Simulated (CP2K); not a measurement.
# BLYP-D3(BJ)/DZVP-MOLOPT-SR-GTH (core potential) run of C2H5Br (SMILES CCBr)

Aim: the vertical ionisation energy of C2H5Br at BLYP-D3(BJ)/DZVP-MOLOPT-SR-GTH (core potential), from 2 runs. 

Program for the calculation: CP2K 2026.2.

2 further runs of the same task are left out: 2 set aside as unsound or not needed.

**The experiment to reproduce.**

From NIST CCCBDB, for the gas: dipole moment 2.03 D.

The runs below are set against these values where they give the same quantity.

### Step 1. Starting point

C2H5Br has 8 atoms, charge 0, and is taken as a singlet. SMILES: `CCBr`. The coordinates come from a PBE0-D4/def2-TZVP relaxation.

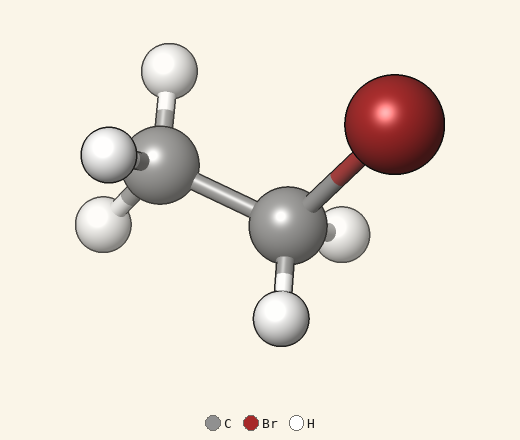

Viewed from a chosen angle; carbon grey, bromine red, hydrogen white.

### Step 2. A single-point energy at BLYP-D3(BJ)/DZVP-MOLOPT-SR-GTH (core potential)

The input, job.inp:

```
&force_eval
  method QUICKSTEP
  &dft
    basis_set_file_name BASIS_MOLOPT
    potential_file_name GTH_POTENTIALS
    # Quickstep
    &qs
      method GPW
      eps_default 1.0E-10
    &end
    &mgrid
      cutoff 400
      rel_cutoff 50
      ngrids 4
    &end
    # isolated system
    &poisson
      periodic NONE
      poisson_solver MULTIPOLE
    &end
    &scf
      scf_guess ATOMIC
      eps_scf 1.0E-06
      max_scf 80
      added_mos 5
      &diagonalization
        algorithm STANDARD
      &end
      &mixing
        method PULAY_MIXING
        alpha 0.4
        nbuffer 8
      &end
    &end
    &xc
      &xc_functional BLYP
      &end
      &vdw_potential
        potential_type PAIR_POTENTIAL
        &pair_potential
          type DFTD3(BJ)
          parameter_file_name dftd3.dat
          reference_functional BLYP
          r_cutoff 15
        &end
      &end
    &end
    # extra output
    &print
      &moments
        periodic F
        reference COM
        max_moment 1
      &end
      &mo ON
        energies T
        occupation_numbers T
        ndigits 6
        &each
          qs_scf 0
        &end
        add_last NUMERIC
      &end
      &hirshfeld OFF
      &end
    &end
  &end
  &subsys
    # box in angstrom
    &cell
      abc 10.4 9.7 9.2
      periodic NONE
    &end
    &coord
      C     -0.429100     0.590100    -0.328800
      C      0.243000    -0.639200     0.222500
      Br     1.994500    -0.223400     0.972400
      H     -1.406200     0.316400    -0.739300
      H      0.162900     1.040400    -1.126700
      H     -0.582800     1.339300     0.449000
      H      0.428800    -1.390300    -0.542500
      H     -0.318900    -1.090600     1.037600
    &end
    &topology
      &center_coordinates
      &end
    &end
    &kind C
      basis_set DZVP-MOLOPT-SR-GTH-q4
      potential GTH-BLYP-q4
    &end
    &kind Br
      basis_set DZVP-MOLOPT-SR-GTH-q7
      potential GTH-BLYP-q7
    &end
    &kind H
      basis_set DZVP-MOLOPT-SR-GTH-q1
      potential GTH-BLYP-q1
    &end
  &end
&end

&global
  project_name job
  run_type ENERGY
  print_level MEDIUM
&end
```

The run is started by

```
$ OMP_NUM_THREADS=1 cp2k.psmp job.inp > job.out
```

The program printed:

```text
CP2K| version string:                                       CP2K version 2026.2
[...]
 GLOBAL| Method name                                                        CP2K
[...]
 GLOBAL| Run type                                                         ENERGY
[...]
 DFT| Spin restricted Kohn-Sham (RKS) calculation                            RKS
 DFT| Multiplicity                                                             1
[...]
 DFT| Charge                                                                   0
[...]
 FUNCTIONAL| BECKE88:
 FUNCTIONAL| LYP:
[...]
 QS| Method:                                                                 GPW
[...]
 QS| Density cutoff [a.u.]:                                                200.0
[...]
 QS| Relative density cutoff [a.u.]:                                        25.0
[...]
                             - Atoms:                                          8
[...]
                             - Spherical basis functions:                     64
[...]
 Number of electrons:                                                         20
[...]
     1 NoMix/Diag. 0.40E+00    0.8     0.90233920       -26.9282682572 -2.69E+01
[...]
    15 Pulay/Diag. 0.40E+00    0.9     0.00000055       -27.6810346598  3.55E-06
  *** SCF run converged in    15 steps ***
[...]
  Overlap energy of the core charge distribution:               0.00000153250462
  Self energy of the core charge distribution:                -61.39963750366172
  Core Hamiltonian energy:                                     17.17706720929807
  Hartree energy:                                              24.36632610971602
  Exchange-correlation energy:                                 -7.81365104918908
  Dispersion energy:                                           -0.01114095850720
  Total energy:                                               -27.68103465983929
[...]
                     Mulliken Population Analysis
 #  Atom  Element  Kind  Atomic population                           Net charge
       1     C        1          4.197475                             -0.197475
       2     C        1          4.104529                             -0.104529
       3     Br       2          7.117614                             -0.117614
       4     H        3          0.921442                              0.078558
       5     H        3          0.921014                              0.078986
       6     H        3          0.921392                              0.078608
       7     H        3          0.908113                              0.091887
       8     H        3          0.908421                              0.091579
 # Total charge                             20.000000                 -0.000000
[...]
  Dipole moment [Debye]
    X= -0.1828291E+01 Y= -0.1896394E+00 Z= -0.8390296E+00  Total=      2.0205396
 ENERGY| Total FORCE_EVAL ( QS ) energy [hartree]            -27.681034659839295
[...]
```

Wall time 15 s (1 thread of Arm Neoverse V1, shared host); peak memory 1.3 GiB.

### Step 3. The doublet cation, same level

The input, molecule.inp:

```
&FORCE_EVAL
    METHOD QS
    &DFT
        BASIS_SET_FILE_NAME BASIS_MOLOPT
        POTENTIAL_FILE_NAME GTH_POTENTIALS
        CHARGE 1
        MULTIPLICITY 2
        SPIN_POLARIZED T
        &QS
            METHOD GPW
            EPS_DEFAULT 1.0E-10
        &END
        &MGRID
            CUTOFF 400
            REL_CUTOFF 50
            NGRIDS 4
        &END
        &POISSON
            PERIODIC NONE
            POISSON_SOLVER MULTIPOLE
        &END
        &SCF
            SCF_GUESS ATOMIC
            EPS_SCF 1.0E-06
            MAX_SCF 30
            &OT
                MINIMIZER DIIS
                PRECONDITIONER FULL_SINGLE_INVERSE
            &END
            &OUTER_SCF
                EPS_SCF 1.0E-06
                MAX_SCF 10
            &END
        &END
        &XC
            &XC_FUNCTIONAL BLYP
            &END
            &VDW_POTENTIAL
                POTENTIAL_TYPE PAIR_POTENTIAL
                &PAIR_POTENTIAL
                    TYPE DFTD3(BJ)
                    PARAMETER_FILE_NAME dftd3.dat
                    REFERENCE_FUNCTIONAL BLYP
                    R_CUTOFF 15
                &END
            &END
        &END
        &PRINT
            &MOMENTS
                PERIODIC F
                REFERENCE COM
                MAX_MOMENT 1
            &END
            &MO_CUBES
                NLUMO 1
                NHOMO -1
                WRITE_CUBE F
            &END
            &HIRSHFELD OFF
            &END
        &END
    &END
    &SUBSYS
        &CELL
            ABC 10.4 9.7 9.2
            PERIODIC NONE
        &END
        &COORD
            C      4.476750     5.465600     4.315750
            C      5.148850     4.236300     4.867050
            Br     6.900350     4.652100     5.616950
            H      3.499650     5.191900     3.905250
            H      5.068750     5.915900     3.517850
            H      4.323050     6.214800     5.093550
            H      5.334650     3.485200     4.102050
            H      4.586950     3.784900     5.682150
        &END
        &KIND C
            BASIS_SET DZVP-MOLOPT-SR-GTH-q4
            POTENTIAL GTH-BLYP-q4
        &END
        &KIND Br
            BASIS_SET DZVP-MOLOPT-SR-GTH-q7
            POTENTIAL GTH-BLYP-q7
        &END
        &KIND H
            BASIS_SET DZVP-MOLOPT-SR-GTH-q1
            POTENTIAL GTH-BLYP-q1
        &END
    &END
&END

&GLOBAL
    PROJECT_NAME molecule
    RUN_TYPE ENERGY
    PRINT_LEVEL MEDIUM
&END
```

The run is started by

```
$ OMP_NUM_THREADS=1 cp2k.psmp molecule.inp > molecule.out
```

The program printed (excerpt; [...] marks lines left out):

```text
CP2K| version string:                                       CP2K version 2026.2
[...]
 GLOBAL| Method name                                                        CP2K
[...]
 GLOBAL| Run type                                                         ENERGY
[...]
 DFT| Spin unrestricted (spin-polarized) Kohn-Sham calculation               UKS
 DFT| Multiplicity                                                             2
[...]
 DFT| Charge                                                                   1
[...]
 FUNCTIONAL| BECKE88:
 FUNCTIONAL| LYP:
[...]
 QS| Method:                                                                 GPW
[...]
 QS| Density cutoff [a.u.]:                                                200.0
[...]
 QS| Relative density cutoff [a.u.]:                                        25.0
[...]
                             - Atoms:                                          8
[...]
                             - Spherical basis functions:                     64
[...]
 Number of electrons:                                                         10
[...]
     1 OT DIIS     0.80E-01    1.6     0.09134915       -25.7906180448 -2.58E+01
[...]
    29 OT SD       0.80E-01    1.7     0.00000083       -27.3161125835 -1.12E-10
  *** SCF run converged in    29 steps ***
[...]
  Overlap energy of the core charge distribution:               0.00000153250462
  Self energy of the core charge distribution:                -61.39963750366172
  Core Hamiltonian energy:                                     16.83592729148574
  Hartree energy:                                              24.75158848513197
  Exchange-correlation energy:                                 -7.49285143040943
  Dispersion energy:                                           -0.01114095850720
  Total energy:                                               -27.31611258345602
[...]
                     Mulliken Population Analysis
 #  Atom  Element  Kind  Atomic population (alpha,beta) Net charge  Spin moment
       1     C        1         2.065430     2.052287    -0.117717     0.013144
       2     C        1         2.029198     1.999417    -0.028614     0.029781
       3     Br       2         3.635508     2.809056     0.555436     0.826452
[...]
  Dipole moment [Debye]
    X= -0.2660604E+01 Y= -0.4280508E+00 Z= -0.1190940E+01  Total=      2.9462483
[...]
 HOMO - LUMO gap [eV] :    0.129073
 ENERGY| Total FORCE_EVAL ( QS ) energy [hartree]            -27.316112583456018
[...]
```

Run time: 1.7 min. Hardware: 1 thread of Arm Neoverse V1, shared host; peak memory 0.99 GiB.

### Step 4. Results

Level: BLYP-D3(BJ)/DZVP-MOLOPT-SR-GTH (core potential).

| quantity | value |
| --- | --- |
| singlet C2H5Br: total energy | -27.68103 Eh |
| singlet C2H5Br: dipole moment | 2.02 D |
| singlet C2H5Br: HOMO energy | -6.21 eV |
| singlet C2H5Br: LUMO energy | -0.46 eV |
| singlet C2H5Br: HOMO–LUMO gap | 5.75 eV |
| singlet C2H5Br: dispersion energy | -29.25 kJ/mol |
| doublet cation: total energy | -27.31611 Eh |
| doublet cation: HOMO energy (highest over α and β) | -13.64 eV |
| doublet cation: LUMO energy (lowest over α and β) | -13.51 eV |
| doublet cation: dispersion energy | -29.25 kJ/mol |
| doublet cation: ⟨S²⟩ | 0.752 |
| vertical ionisation energy (to the doublet cation) | 9.930 eV |

What this shows: Removing an electron at fixed nuclei costs 9.93 eV (229 kcal/mol). The negative HOMO energy of the first species, 6.21 eV, lies 3.72 eV below that difference. At BLYP-D3(BJ)/DZVP-MOLOPT-SR-GTH: Experiment gives 2.03 D for the dipole moment (NIST CCCBDB), so the computed value is within 0.01 D.
